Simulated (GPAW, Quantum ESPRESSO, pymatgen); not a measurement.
# Cs2SnI6: is the PBE cell converged?, part 2 of 2

The experiment: a structure determination of Cs2SnI6 (doi:10.1021/ic401215x, 2013; from the Crystallography Open Database) gives coordinates of symmetry Fm-3m and, in the standard setting, a = 11.6276 Å, at 293 K. No second independent entry passed a screen for date, conditions and known doubts. An edge of 11.6416 Å at 300 K is reported in pmc:9919842. The calculations give a static lattice, without the thermal and zero-point expansion that the measured cell holds, so a cell somewhat smaller than measured can be the better one. The base settings aren't converged: a higher cutoff moves the PBE volume by -1.5 %. Before PBE is judged against this, how far do numerical settings and the program move its result?

Plane-wave DFT relaxations.

So far. Step 3 (PBE, cutoff 735 eV): PBE, cutoff 735 eV: volume error +8.7 %, against +10.4 % for PBE; the edges move by 0.51 % at most. Step 4 (PBE, k-mesh 3×3×3): PBE, k-mesh 3×3×3: volume error +10.6 %, against +10.4 % for PBE; the edges move by 0.07 % at most.

### Step 5. PBE, cutoff 408 eV

Level of this step: DFT, PBE, plane waves, GBRV 1.5 ultrasoft potentials, scalar-relativistic, no spin, cell and ions relaxed at zero pressure, no thermal or zero-point expansion (Quantum ESPRESSO).

This run takes the base input with another plane-wave cutoff, for wavefunctions and density alike. Stress converges more slowly with the basis than energy does, so cells feel a low cutoff first.

pw.in reads:

```
&control
  calculation = 'vc-relax'
  pseudo_dir = './'
  outdir = './tmp'
  disk_io = 'none'
  tstress = .true.
  tprnfor = .true.
  forc_conv_thr = 3.89e-04
  etot_conv_thr = 1.0e-4
  nstep = 60
/
&system
  ibrav = 0
  nat = 9
  ntyp = 3
  ecutwfc = 30
  ecutrho = 180
  occupations = 'smearing'
  smearing = 'fd'
  degauss = 0.00367
/
&electrons
  conv_thr = 4.5e-08
  mixing_beta = 0.4
  electron_maxstep = 120
/
&ions
/
&cell
  press_conv_thr = 0.15
/
ATOMIC_SPECIES
  Cs 132.905 cs_pbe_v1.uspp.F.UPF
  Sn 118.710 sn_pbe_v1.4.uspp.F.UPF
  I 126.904 i_pbe_v1.uspp.F.UPF
CELL_PARAMETERS angstrom
  0.00000000 5.81380000 5.81380000
  5.81380000 0.00000000 5.81380000
  5.81380000 5.81380000 0.00000000
ATOMIC_POSITIONS crystal
  Cs 0.25000000 0.25000000 0.25000000
  Cs 0.75000000 0.75000000 0.75000000
  Sn 0.00000000 0.00000000 0.00000000
  I 0.75464000 0.24536000 0.24536000
  I 0.24536000 0.75464000 0.24536000
  I 0.24536000 0.75464000 0.75464000
  I 0.75464000 0.24536000 0.75464000
  I 0.24536000 0.24536000 0.75464000
  I 0.75464000 0.75464000 0.24536000
K_POINTS automatic
  4 4 4 0 0 0
```

On the command line:

```console
OMP_NUM_THREADS=1 mpirun -n 4 pw.x -nk 4 -in pw.in > pw.x.log
```

Log:

```text
[banner, memory and clock lines left out]
Program PWSCF v.7.5 starts

          URL

     Message from routine setup:
     using ibrav=0 with symmetry is DISCOURAGED, use correct ibrav instead

     G-vector sticks info

     bravais-lattice index     =            0
     lattice parameter (alat)  =      15.5372  a.u.
     unit-cell volume          =    2652.2036 (a.u.)^3
     number of atoms/cell      =            9
[...]
Total force =     0.000350     Total SCF correction =     0.000006

     Computing stress (Cartesian axis) and pressure

          total   stress  (Ry/bohr**3)                   (kbar)     P=       -0.06
[...]
-0.00000000  -0.00000042   0.00000000           -0.00       -0.06        0.00
   0.00000000   0.00000000  -0.00000042            0.00        0.00       -0.06

     Message from routine punch:
     Nothing written, as per user request (disk_io='none')

     [... timings left out ...]
[key lines of the parts left out:]
!    total energy              =    -679.85399202 Ry
the Fermi energy is     3.5309 ev
convergence has been achieved in  11 iterations
```

Elapsed: 4.1 min, on 4 MPI ranks of Arm Neoverse V1, shared host; peak memory 0.97 GiB; 17 min of CPU time.

Conventional cell: a = 11.6291 Å (+0.01 %); volume 43.685 Å³ an atom.

PBE, cutoff 408 eV: volume error 0.0 %, against +10.4 % for PBE; the edges move by 3.23 % at most.

### Step 6. PBE, k-mesh 5×5×5

This run takes the base input with another k-mesh, to see whether the cell has converged in Brillouin-zone sampling.

pw.in, as its differences from that of step 5:

```diff
@@ -15,4 +15,4 @@
   ntyp = 3
-  ecutwfc = 30
-  ecutrho = 180
+  ecutwfc = 40
+  ecutrho = 240
   occupations = 'smearing'
@@ -50,2 +50,2 @@
 K_POINTS automatic
-  4 4 4 0 0 0
+  5 5 5 0 0 0
```

Log:

```text
[banner, memory and clock lines left out]
Program PWSCF v.7.5 starts

          URL

     Message from routine setup:
     using ibrav=0 with symmetry is DISCOURAGED, use correct ibrav instead

     G-vector sticks info

     bravais-lattice index     =            0
     lattice parameter (alat)  =      15.5372  a.u.
     unit-cell volume          =    2652.2036 (a.u.)^3
     number of atoms/cell      =            9
[...]
Total force =     0.000081     Total SCF correction =     0.000002

     Computing stress (Cartesian axis) and pressure

          total   stress  (Ry/bohr**3)                   (kbar)     P=        0.01
[...]
0.00000000   0.00000008  -0.00000000            0.00        0.01       -0.00
  -0.00000000  -0.00000000   0.00000008           -0.00       -0.00        0.01

     Message from routine punch:
     Nothing written, as per user request (disk_io='none')

     [... timings left out ...]
[key lines of the parts left out:]
!    total energy              =    -679.88792650 Ry
the Fermi energy is     2.6775 ev
convergence has been achieved in  10 iterations
```

Elapsed: 9.2 min, on 4 MPI ranks; peak memory 1.4 GiB; 37 min of CPU time.

Conventional cell: a = 12.0225 Å (+3.40 %); volume 48.271 Å³ an atom.

PBE, k-mesh 5×5×5: volume error +10.5 %, against +10.4 % for PBE; the edges move by 0.04 % at most.

### Step 7. PBE (GPAW)

PBE is run once more in GPAW, as an independent check.

An ASE script drives it: GPAW 26.7.0, plane waves to 700 eV, k-mesh 4×4×4, Fermi–Dirac 0.05 eV, symmetry fixed, BFGS on atoms and cell to 0.01 eV/Å.

On the command line:

```console
OMP_NUM_THREADS=1 mpirun -n 4 gpaw python run.py > run.log
```

Log:

```text
Step     Time          Energy          fmax
BFGS:    0 --:--:--      -22.898860        0.433666
BFGS:    1 --:--:--      -22.913293        0.405017
BFGS:    2 --:--:--      -22.978786        0.176045
[...]
BFGS:    8 --:--:--      -23.058113        0.052983
BFGS:    9 --:--:--      -23.059495        0.008857
converged: True
cell: [ 8.52478  8.52478  8.52478 60.      60.      60.     ]
pressure (GPa): -0.029
```

Conventional cell: a = 12.0559 Å (+3.68 %); volume 48.673 Å³ an atom.

PBE (GPAW): volume error +11.5 %, against +10.4 % for PBE; the edges move by 0.32 % at most; the base run's own cutoff isn't converged, which accounts for part at most of it.

### Step 8. All runs together

```csv
run,Δa (%),ΔV (%),largest atom shift from the start (Å),wall time
PBE,+3.35,+10.4,0.037,7.4 min
"PBE, cutoff 735 eV",+2.82,+8.7,0.023,13 min
"PBE, k-mesh 3×3×3",+3.43,+10.6,0.038,5.1 min
"PBE, cutoff 408 eV",+0.01,0.0,0.044,4.1 min
"PBE, k-mesh 5×5×5",+3.40,+10.5,0.038,9.2 min
PBE (GPAW),+3.68,+11.5,0.046,-
```

Shifts are changes of fractional coordinates times the final cell. Quantum ESPRESSO times are on 4 MPI ranks of Arm Neoverse V1, shared host.

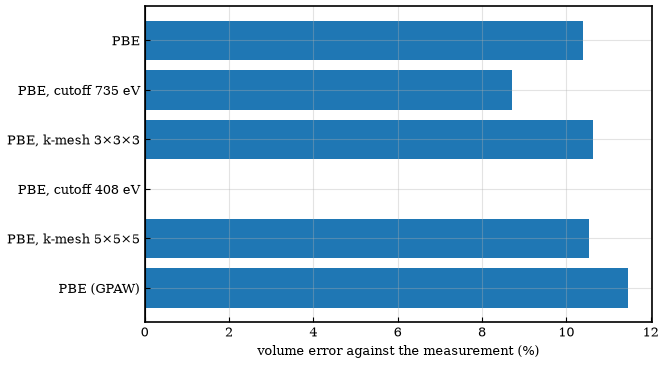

Volume error of each run; bars to the left are cells smaller than measured.

### Step 9. Results

```
measured volume                  : 43.668 Å³ an atom
PBE, base settings               : 48.210 Å³ an atom (+10.4 %)
range over the runs of the table : 0.0 to +11.5 %
```

Among the runs of the table, settings and programs move the PBE volume by 10.4 points at most (PBE, cutoff 408 eV) and single edges by 3.34 %, against a volume error of +10.4 % in the base run. A denser mesh and a higher cutoff move no edge by more than 0.54 %, so the base run isn't converged beyond that, and a plateau wasn't shown. Across programs and their potentials the volume differs by +1.1 points (PBE (GPAW)); against the run at the higher cutoff the differences are +2.8 points. For PBE (GPAW), the base run's own cutoff isn't converged, which accounts for part at most of it. Thermal and zero-point motion add to the measured volume, from a few tenths of a percent in stiff or open networks to a few percent in soft salts, soft metals and crystals of the lightest elements. A static lattice lacks it, so the fair target lies below the measured volume, by an amount that wasn't calculated. No run shown here has spin-orbit coupling, which can matter for elements this heavy. The series held 13 more runs that this account leaves out, of which 2 used unsound settings on purpose and 1 other didn't finish. Their results may lie outside the ranges given here.

[Logs are printed without paths, hosts, clocks, repeated set-up lines and the standing remarks that a program may print on its own settings, such as how far it seeks lower states.]

[Hosts, paths, dates, database ids (printed as entryN), source tags and the programs' standing remarks are cut or masked in the printed files.]

[Quantum ESPRESSO's closing line is left out.]
